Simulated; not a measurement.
# H2F (doublet): wave-function methods side by side at distance H1–H2 along a hydrogen transfer = 0.693 Å, cc-pVDZ

Aim: climb from Hartree-Fock through coupled cluster and multireference methods for H2F (doublet) at one geometry and basis, and see what each rung misses.

Computed with an electronic-structure code, Gaussian basis. Level: cc-pVDZ, core rule «outside noble gas», up to 1 orbitals frozen.

Plan: UHF; CCSD(T) on ROHF; CCSD(T) on UHF; BCCD(T) on ROHF; CISD; CCSDT(Q) on ROHF; CCSDT(Q) on UHF; CCSDTQ on ROHF; CCSDTQ on UHF; CASSCF and MRCISD+Q, 3 electrons in 3 orbitals; CASSCF and NEVPT2, 3 electrons in 3 orbitals; CASSCF and MRCISD+Q, 9 electrons in 6 orbitals; CASSCF and MRCISD+Q(relaxed), 9 electrons in 6 orbitals; CASSCF and NEVPT2, 9 electrons in 6 orbitals.

## 1. What is computed

The geometry derives from fragments relaxed apart (PBE0/def2-TZVP) and kept rigid, so it is no stationary point. A hydrogen atom is moved between rigid fragments.

3 atoms, charge 0, spin multiplicity 2.

Atoms are counted from 1 here; the program's logs count them from 0.

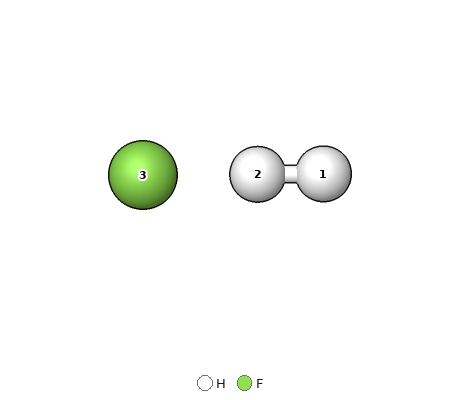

The geometry (hydrogen white, fluorine green); atoms are numbered from 1 in the order of the file.

In the tables R marks a restricted open-shell determinant and U an unrestricted one; 'pair' is the active space of 3 electrons in 3 orbitals; 'valence' is the active space of 9 electrons in 6 orbitals; energies count from the table's Hartree-Fock row.

## 2. UHF

in.yaml reads:

```yaml
crystal:
  periodic: [false, false, false]
  atoms:
    - {symbol: H, position_ang: [0.000000, 0.000000, -0.864667]}
    - {symbol: H, position_ang: [0.000000, 0.000000, -0.171667]}
    - {symbol: F, position_ang: [0.000000, 0.000000, 1.036333]}
basis:
  gaussian: {orbitals: cc-pVDZ}
magnetization: {spin_polarized: true, initial_magnetization: 1}
hamiltonian: {xc: hf}
output: {orbitals: {seedname: orbitals}}
```

On the command line:

```
dft run in.yaml --threads 1 --pin off --events-out ev --progress --plain --max-ram 5632MiB --backend cpu
```

Log:

```text
Functional definition: HF
  name "HF"
  cite "Fock, Z. Phys. 61, 126 (1930) doi:10.1007/BF01340294"
  parent pbe
  exchange = exact_x
  correlation = 0
213 factors; integrals over basis functions are off by at most 1.3e-3 eV
mean field evaluation 1: about -2732.0304 eV, gradient 1.4e1 eV
mean field evaluation 2: about -2732.0307 eV, gradient 1.4e1 eV
mean field evaluation 4: about -2733.4259 eV, gradient 3.0e0 eV
mean field evaluation 8: about -2733.6131 eV, gradient 2.8e-1 eV
mean field evaluation 16: about -2733.0056 eV, gradient 1.6e0 eV
mean field evaluation 32: about -2732.3030 eV, gradient 1.6e-1 eV
mean field -2733.61492007 eV, -100.4584954019 hartree, gradient 8.5e-6 eV, S^2 0.773229; 0 other end points of the search recorded, 0 dependent functions left out
reference -2733.61492007 eV, -100.4584954019 hartree; 6, 5 occupied and 18, 19 virtual orbitals, 213 factors
Total energy: -2733.61492007 eV, -100.4584954019 hartree
```

Wall time 0.15 s (1 thread of AMD EPYC 7R13, shared host).

From the report: ⟨S²⟩ of the determinant 0.773 (pure doublet: 0.75).

## 3. CCSD(T) on ROHF

Changes to in.yaml since step 2:

```diff
@@ -8,4 +8,4 @@
   gaussian: {orbitals: cc-pVDZ}
-magnetization: {spin_polarized: true, initial_magnetization: 1}
-hamiltonian: {xc: hf}
-output: {orbitals: {seedname: orbitals}}
+magnetization: {spin_polarized: false, initial_magnetization: 1}
+correlation: {method: ccsd_t, electrons: outside_noble_gas}
+output: {forces: true}
```

Same command.

Log, cut to the lines that bear on the results:

```text
Functional definition: HF
  name "HF"
  cite "Fock, Z. Phys. 61, 126 (1930) doi:10.1007/BF01340294"
  parent pbe
[...]
213 factors; integrals over basis functions are off by at most 1.3e-3 eV
[...]
mean field -2733.33501842 eV, -100.4482092059 hartree, gradient 3.2e-6 eV, S^2 0.750000; 5 other end points of the search recorded, 0 dependent functions left out
[...]
determinant -2733.33501842 eV, -100.4482092059 hartree, with singles and doubles -2739.27360016 eV, -100.6664480596 hartree
determinant -2732.20531689 eV, -100.4066934405 hartree, with singles and doubles -2737.51664071 eV, -100.6018809905 hartree
1 core orbitals not correlated: weight in the atoms' cores, before any rotation towards them, 1.000 or more for the frozen orbitals, at most 0.000 for the correlated occupied ones
reference -2733.33501842 eV, -100.4482092059 hartree; 5, 4 occupied and 18, 19 virtual orbitals, 213 factors
second order -5.25040119 eV of doubles, -0.15781162 eV of singles
cycle   1  -5.93856585 eV  change    1.6e-5 eV  update   3.0e-4
[...]
cycle   8  -5.93862402 eV  change   -1.8e-8 eV  update   2.6e-7
perturbative correction -0.06213366 eV, -0.0022833699 hartree
[...]
Total energy: -2739.33577610 eV, -100.6687329833 hartree
Atom 0 at     0.000000     0.000000    -0.864667 Å, force     0.000000     0.000000    -5.790050 eV/Å
Atom 1 at     0.000000     0.000000    -0.171667 Å, force     0.000000     0.000000     4.898821 eV/Å
Atom 2 at     0.000000     0.000000     1.036333 Å, force    -0.000000     0.000000     0.891229 eV/Å
Dipole moment:    -0.000000    -0.000000    -0.233915 e Å
```

Wall time 0.76 s (1 thread of AMD EPYC 7R13, shared host).

From the report: correlation -6.0008 eV; T1 0.038; largest double amplitude 0.06.

## 4. CCSD(T) on UHF

Changes to in.yaml since step 3:

```diff
@@ -8,3 +8,3 @@
   gaussian: {orbitals: cc-pVDZ}
-magnetization: {spin_polarized: false, initial_magnetization: 1}
+magnetization: {spin_polarized: true, initial_magnetization: 1}
 correlation: {method: ccsd_t, electrons: outside_noble_gas}
```

Launched as before.

Log, cut to the lines that bear on the results:

```text
Functional definition: HF
  name "HF"
  cite "Fock, Z. Phys. 61, 126 (1930) doi:10.1007/BF01340294"
  parent pbe
[...]
213 factors; integrals over basis functions are off by at most 1.3e-3 eV
[...]
mean field -2733.61492007 eV, -100.4584954019 hartree, gradient 2.9e-6 eV, S^2 0.773229; 7 other end points of the search recorded, 0 dependent functions left out
determinant -2733.61492007 eV, -100.4584954019 hartree, with singles and doubles -2739.27879649 eV, -100.6666390211 hartree
determinant -2732.30301597 eV, -100.4102838156 hartree, with singles and doubles -2737.51801459 eV, -100.6019314799 hartree
1 core orbitals not correlated: weight in the atoms' cores, before any rotation towards them, 1.000 or more for the frozen orbitals, at most 0.000 for the correlated occupied ones
reference -2733.61492007 eV, -100.4584954019 hartree; 5, 4 occupied and 18, 19 virtual orbitals, 213 factors
second order -5.15057797 eV of doubles, -0.00000000 eV of singles
cycle   1  -5.66394356 eV  change   -6.7e-5 eV  update   4.5e-4
[...]
cycle   8  -5.66422778 eV  change   -3.9e-7 eV  update   4.0e-7
perturbative correction -0.05737561 eV, -0.0021085150 hartree
[...]
Total energy: -2739.33652347 eV, -100.6687604484 hartree
Atom 0 at     0.000000     0.000000    -0.864667 Å, force    -0.000000    -0.000000    -5.792547 eV/Å
Atom 1 at     0.000000     0.000000    -0.171667 Å, force    -0.000000    -0.000000     4.902530 eV/Å
Atom 2 at     0.000000     0.000000     1.036333 Å, force     0.000000     0.000000     0.890017 eV/Å
Dipole moment:     0.000000     0.000000    -0.233955 e Å
```

It took 0.73 s on 1 thread of AMD EPYC 7R13, shared host.

From the report: ⟨S²⟩ of the determinant 0.773 (pure doublet: 0.75); correlation -5.7216 eV; T1 0.024; largest double amplitude 0.06.

## 5. BCCD(T) on ROHF

Changes to in.yaml since step 4:

```diff
@@ -8,4 +8,3 @@
   gaussian: {orbitals: cc-pVDZ}
-magnetization: {spin_polarized: true, initial_magnetization: 1}
-correlation: {method: ccsd_t, electrons: outside_noble_gas}
-output: {forces: true}
+magnetization: {spin_polarized: false, initial_magnetization: 1}
+correlation: {method: bccd_t, electrons: outside_noble_gas}
```

Launched as before.

Log, cut to the lines that bear on the results:

```text
Functional definition: HF
  name "HF"
  cite "Fock, Z. Phys. 61, 126 (1930) doi:10.1007/BF01340294"
  parent pbe
[...]
213 factors; integrals over basis functions are off by at most 1.3e-3 eV
[...]
mean field -2733.33501842 eV, -100.4482092059 hartree, gradient 3.2e-6 eV, S^2 0.750000; 5 other end points of the search recorded, 0 dependent functions left out
[...]
determinant -2733.33501842 eV, -100.4482092059 hartree, with singles and doubles -2739.27360016 eV, -100.6664480596 hartree
determinant -2732.20531689 eV, -100.4066934405 hartree, with singles and doubles -2737.51664071 eV, -100.6018809905 hartree
1 core orbitals not correlated: weight in the atoms' cores, before any rotation towards them, 1.000 or more for the frozen orbitals, at most 0.000 for the correlated occupied ones
reference -2733.33501842 eV, -100.4482092059 hartree; 5, 4 occupied and 18, 19 virtual orbitals, 213 factors
second order -5.25040119 eV of doubles, -0.15781162 eV of singles
cycle   1  -5.93420916 eV  change    4.4e-3 eV  update   1.2e-2
[...]
cycle   9  -5.93214693 eV  change   -8.4e-7 eV  update   3.3e-6
perturbative correction -0.06725306 eV, -0.0024715042 hartree
Total energy: -2739.33441840 eV, -100.6686830888 hartree
```

Wall time 0.79 s (1 thread of AMD EPYC 7R13, shared host).

From the report: correlation -5.9994 eV; largest double amplitude 0.06.

## 6. CISD

Changes to in.yaml since step 5:

```diff
@@ -9,2 +9,2 @@
 magnetization: {spin_polarized: false, initial_magnetization: 1}
-correlation: {method: bccd_t, electrons: outside_noble_gas}
+correlation: {active_space: {ras: {orbitals: [4, 1, 18], electrons: 9, max_holes: 2, max_particles: 2}, fixed_orbitals: true}}
```

Launched as before.

Log:

```text
Functional definition: HF
  name "HF"
  cite "Fock, Z. Phys. 61, 126 (1930) doi:10.1007/BF01340294"
  parent pbe
  exchange = exact_x
  correlation = 0
213 factors; integrals over basis functions are off by at most 1.3e-3 eV
mean field evaluation 1: about -2731.5758 eV, gradient 1.9e1 eV
mean field evaluation 2: about -2731.5761 eV, gradient 1.9e1 eV
mean field evaluation 4: about -2733.0741 eV, gradient 4.1e0 eV
mean field evaluation 8: about -2733.3348 eV, gradient 3.3e-1 eV
mean field evaluation 16: about -2733.2275 eV, gradient 2.1e0 eV
mean field evaluation 32: about -2733.3230 eV, gradient 3.2e-1 eV
mean field -2733.33501842 eV, -100.4482092059 hartree, gradient 3.2e-6 eV, S^2 0.750000; 5 other end points of the search recorded, 0 dependent functions left out
reference -2733.33501842 eV, -100.4482092059 hartree; 6, 5 occupied and 18, 19 virtual orbitals, 213 factors
state -2739.00947774 eV, -100.6567417395 hartree
Total energy: -2739.00947774 eV, -100.6567417395 hartree
```

Run time: 0.58 s. Hardware: 1 thread of AMD EPYC 7R13, shared host.

From the report: 3,800 determinants.

## 7. CCSDT(Q) on ROHF

Changes to in.yaml since step 6:

```diff
@@ -9,2 +9,2 @@
 magnetization: {spin_polarized: false, initial_magnetization: 1}
-correlation: {active_space: {ras: {orbitals: [4, 1, 18], electrons: 9, max_holes: 2, max_particles: 2}, fixed_orbitals: true}}
+correlation: {method: ccsdt_q, electrons: outside_noble_gas}
```

Same command.

Log, cut to the lines that bear on the results:

```text
Functional definition: HF
  name "HF"
  cite "Fock, Z. Phys. 61, 126 (1930) doi:10.1007/BF01340294"
  parent pbe
[...]
347 factors; integrals over basis functions are off by at most 9.9e-8 eV
[...]
mean field -2733.33502616 eV, -100.4482094902 hartree, gradient 3.2e-6 eV, S^2 0.750000; 5 other end points of the search recorded, 0 dependent functions left out
[...]
determinant -2733.33502616 eV, -100.4482094902 hartree, with singles and doubles -2739.27360794 eV, -100.6664483453 hartree
determinant -2732.20532276 eV, -100.4066936560 hartree, with singles and doubles -2737.51664385 eV, -100.6018811062 hartree
1 core orbitals not correlated: weight in the atoms' cores, before any rotation towards them, 1.000 or more for the frozen orbitals, at most 0.000 for the correlated occupied ones
reference -2733.33502616 eV, -100.4482094902 hartree; 5, 4 occupied and 18, 19 virtual orbitals, 347 factors
second order -5.25042211 eV of doubles, -0.15781164 eV of singles
cycle   1  -5.68165925 eV  change   -2.7e-1 eV  update   6.3e-2
[...]
cycle  14  -6.00604156 eV  change   -4.5e-7 eV  update   2.0e-7
perturbative correction -0.00880053 eV, -0.0003234137 hartree
Total energy: -2739.34986825 eV, -100.6692508600 hartree
```

Wall time 4 s (1 thread of AMD EPYC 7R13, shared host).

From the report: correlation -6.0148 eV; T1 0.038; largest double amplitude 0.07.

## 8. CCSDT(Q) on UHF

Changes to in.yaml since step 7:

```diff
@@ -8,3 +8,3 @@
   gaussian: {orbitals: cc-pVDZ}
-magnetization: {spin_polarized: false, initial_magnetization: 1}
+magnetization: {spin_polarized: true, initial_magnetization: 1}
 correlation: {method: ccsdt_q, electrons: outside_noble_gas}
```

The command is unchanged.

Log, cut to the lines that bear on the results:

```text
Functional definition: HF
  name "HF"
  cite "Fock, Z. Phys. 61, 126 (1930) doi:10.1007/BF01340294"
  parent pbe
[...]
347 factors; integrals over basis functions are off by at most 9.9e-8 eV
[...]
mean field -2733.61492802 eV, -100.4584956941 hartree, gradient 2.9e-6 eV, S^2 0.773229; 7 other end points of the search recorded, 0 dependent functions left out
determinant -2733.61492802 eV, -100.4584956941 hartree, with singles and doubles -2739.27880451 eV, -100.6666393158 hartree
determinant -2732.30302191 eV, -100.4102840337 hartree, with singles and doubles -2737.51801744 eV, -100.6019315844 hartree
1 core orbitals not correlated: weight in the atoms' cores, before any rotation towards them, 1.000 or more for the frozen orbitals, at most 0.000 for the correlated occupied ones
reference -2733.61492802 eV, -100.4584956941 hartree; 5, 4 occupied and 18, 19 virtual orbitals, 347 factors
second order -5.15059762 eV of doubles, -0.00000000 eV of singles
cycle   1  -5.43703655 eV  change   -2.9e-1 eV  update   5.4e-2
[...]
cycle  14  -5.72670852 eV  change   -4.2e-7 eV  update   2.2e-7
perturbative correction -0.00847678 eV, -0.0003115160 hartree
Total energy: -2739.35011333 eV, -100.6692598665 hartree
```

It took 3.5 s on 1 thread of AMD EPYC 7R13, shared host.

From the report: ⟨S²⟩ of the determinant 0.773 (pure doublet: 0.75); correlation -5.7352 eV; T1 0.024; largest double amplitude 0.06.

## 9. CCSDTQ on ROHF

Changes to in.yaml since step 8:

```diff
@@ -8,3 +8,3 @@
   gaussian: {orbitals: cc-pVDZ}
-magnetization: {spin_polarized: true, initial_magnetization: 1}
-correlation: {method: ccsdt_q, electrons: outside_noble_gas}
+magnetization: {spin_polarized: false, initial_magnetization: 1}
+correlation: {method: ccsdtq, electrons: outside_noble_gas}
```

On the command line:

```
dft run in.yaml --threads 2 --pin off --events-out ev --progress --plain --max-ram 16896MiB --backend cuda --devices 0, --max-vram 18GiB
```

Log, cut to the lines that bear on the results:

```text
Functional definition: HF
  name "HF"
  cite "Fock, Z. Phys. 61, 126 (1930) doi:10.1007/BF01340294"
  parent pbe
[...]
347 factors; integrals over basis functions are off by at most 9.9e-8 eV
[...]
mean field -2733.33502616 eV, -100.4482094902 hartree, gradient 3.2e-6 eV, S^2 0.750000; 5 other end points of the search recorded, 0 dependent functions left out
[...]
determinant -2733.33502616 eV, -100.4482094902 hartree, with singles and doubles -2739.27360769 eV, -100.6664483364 hartree
determinant -2732.20532276 eV, -100.4066936560 hartree, with singles and doubles -2737.51664402 eV, -100.6018811122 hartree
1 core orbitals not correlated: weight in the atoms' cores, before any rotation towards them, 1.000 or more for the frozen orbitals, at most 0.000 for the correlated occupied ones
reference -2733.33502616 eV, -100.4482094902 hartree; 5, 4 occupied and 18, 19 virtual orbitals, 347 factors
second order -5.25042211 eV of doubles, -0.15781164 eV of singles
cycle   1  -5.68166042 eV  change   -2.7e-1 eV  update   6.3e-2
[...]
cycle  15  -6.01456977 eV  change   -2.8e-7 eV  update   2.0e-7
Total energy: -2739.34959593 eV, -100.6692408526 hartree
```

Run time: 19 s. Hardware: 1 × H100 (card shared with other runs) with 2 threads of AMD EPYC 7R13, shared host; peak host memory 0.86 GiB.

From the report: correlation -6.0146 eV; T1 0.038; largest double amplitude 0.07.

## 10. CCSDTQ on UHF

Changes to in.yaml since step 9:

```diff
@@ -8,3 +8,3 @@
   gaussian: {orbitals: cc-pVDZ}
-magnetization: {spin_polarized: false, initial_magnetization: 1}
+magnetization: {spin_polarized: true, initial_magnetization: 1}
 correlation: {method: ccsdtq, electrons: outside_noble_gas}
```

The command is unchanged.

Log, cut to the lines that bear on the results:

```text
Functional definition: HF
  name "HF"
  cite "Fock, Z. Phys. 61, 126 (1930) doi:10.1007/BF01340294"
  parent pbe
[...]
347 factors; integrals over basis functions are off by at most 9.9e-8 eV
[...]
mean field -2733.61492802 eV, -100.4584956941 hartree, gradient 2.9e-6 eV, S^2 0.773229; 7 other end points of the search recorded, 0 dependent functions left out
determinant -2733.61492802 eV, -100.4584956941 hartree, with singles and doubles -2739.27880415 eV, -100.6666393028 hartree
determinant -2732.30302191 eV, -100.4102840337 hartree, with singles and doubles -2737.51801789 eV, -100.6019316011 hartree
1 core orbitals not correlated: weight in the atoms' cores, before any rotation towards them, 1.000 or more for the frozen orbitals, at most 0.000 for the correlated occupied ones
reference -2733.61492802 eV, -100.4584956941 hartree; 5, 4 occupied and 18, 19 virtual orbitals, 347 factors
second order -5.15059762 eV of doubles, -0.00000000 eV of singles
cycle   1  -5.43703764 eV  change   -2.9e-1 eV  update   5.4e-2
[...]
cycle  15  -5.73512494 eV  change   -4.1e-7 eV  update   2.7e-7
Total energy: -2739.35005296 eV, -100.6692576482 hartree
```

It took 19 s on 1 × H100 (card shared with other runs) with 2 threads of AMD EPYC 7R13, shared host; peak host memory 0.85 GiB.

From the report: ⟨S²⟩ of the determinant 0.773 (pure doublet: 0.75); correlation -5.7351 eV; T1 0.024; largest double amplitude 0.06.

## 11. CASSCF and MRCISD+Q, 3 electrons in 3 orbitals

Changes to in.yaml since step 10:

```diff
@@ -8,3 +8,3 @@
   gaussian: {orbitals: cc-pVDZ}
-magnetization: {spin_polarized: true, initial_magnetization: 1}
-correlation: {method: ccsdtq, electrons: outside_noble_gas}
+magnetization: {spin_polarized: false, initial_magnetization: 1}
+correlation: {method: fic_mrcisd_q, electrons: outside_noble_gas, active_space: {window: {electrons: 3, orbitals: 3}}}
```

On the command line:

```
dft run in.yaml --threads 1 --pin off --events-out ev --progress --plain --max-ram 5632MiB --backend cpu
```

Log, cut to the lines that bear on the results:

```text
Functional definition: HF
  name "HF"
  cite "Fock, Z. Phys. 61, 126 (1930) doi:10.1007/BF01340294"
  parent pbe
[...]
213 factors; integrals over basis functions are off by at most 1.3e-3 eV
[...]
mean field -2733.33501842 eV, -100.4482092059 hartree, gradient 3.2e-6 eV, S^2 0.750000; 5 other end points of the search recorded, 0 dependent functions left out
reference -2733.33501842 eV, -100.4482092059 hartree; 6, 5 occupied and 18, 19 virtual orbitals, 213 factors
state -2734.05199102 eV, -100.4745574630 hartree
contracted CI cycle   1: correlation 0.00000000 eV, 0.0000000000 hartree, residual 2.81e1 eV
contracted CI cycle   2: correlation -4.91963945 eV, -0.1807934153 hartree, residual 3.54e0 eV
contracted CI cycle   3: correlation -5.03713158 eV, -0.1851111713 hartree, residual 8.41e-1 eV
contracted CI cycle   4: correlation -5.04369406 eV, -0.1853523380 hartree, residual 1.64e-1 eV
[...]
contracted CI cycle   6: correlation -5.37637376 eV, -0.1975780914 hartree, residual 7.30e-2 eV
contracted CI cycle   7: correlation -5.37643198 eV, -0.1975802308 hartree, residual 2.35e-2 eV
contracted CI cycle   8: correlation -5.37643770 eV, -0.1975804413 hartree, residual 6.39e-3 eV
contracted CI cycle   9: correlation -5.37643814 eV, -0.1975804573 hartree, residual 1.91e-3 eV
contracted CI cycle  10: correlation -5.37643818 eV, -0.1975804590 hartree, residual 6.82e-4 eV
state -2733.65293361 eV, -100.4598923737 hartree; corrected -2739.34437296 eV, -100.6690489121 hartree
state -2733.65293361 eV, -100.4598923737 hartree; corrected -2739.34437296 eV, -100.6690489121 hartree
the orbitals are reached from a further start. From the first start the search ends at -2734.05199075 eV, -100.4745574531 hartree
WARN: the results are in doubt because another end's mean lies 0.399 eV lower, and its corrected mean 0.051 eV higher
Total energy: -2739.34437296 eV, -100.6690489121 hartree
In doubt: another end's mean lies 0.399 eV lower, and its corrected mean 0.051 eV higher
```

It took 0.5 s on 1 thread of AMD EPYC 7R13, shared host.

From the report: 9 determinants; active occupations 1.99, 1.00, 0.01. The program marks this result as in doubt; its last lines say why.

## 12. CASSCF and NEVPT2, 3 electrons in 3 orbitals

Changes to in.yaml since step 11:

```diff
@@ -9,2 +9,2 @@
 magnetization: {spin_polarized: false, initial_magnetization: 1}
-correlation: {method: fic_mrcisd_q, electrons: outside_noble_gas, active_space: {window: {electrons: 3, orbitals: 3}}}
+correlation: {method: sc_nevpt2, electrons: outside_noble_gas, active_space: {window: {electrons: 3, orbitals: 3}}}
```

Launched as before.

Log, cut to the lines that bear on the results:

```text
Functional definition: HF
  name "HF"
  cite "Fock, Z. Phys. 61, 126 (1930) doi:10.1007/BF01340294"
  parent pbe
[...]
213 factors; integrals over basis functions are off by at most 1.3e-3 eV
[...]
mean field -2733.33501842 eV, -100.4482092059 hartree, gradient 3.2e-6 eV, S^2 0.750000; 5 other end points of the search recorded, 0 dependent functions left out
reference -2733.33501842 eV, -100.4482092059 hartree; 6, 5 occupied and 18, 19 virtual orbitals, 213 factors
state -2734.05199102 eV, -100.4745574630 hartree
state -2734.05199102 eV, -100.4745574630 hartree; corrected -2738.94575057 eV, -100.6543998093 hartree
state -2733.65293361 eV, -100.4598923737 hartree
state -2733.65293361 eV, -100.4598923737 hartree; corrected -2738.75381278 eV, -100.6473462257 hartree
state -2734.05199102 eV, -100.4745574630 hartree; corrected -2738.94575057 eV, -100.6543998093 hartree
Total energy: -2738.94575057 eV, -100.6543998093 hartree
```

Run time: 0.21 s. Hardware: 1 thread of AMD EPYC 7R13, shared host.

From the report: 9 determinants; active occupations 1.97, 1.00, 0.03.

(Part 1 of 2 ends here.)
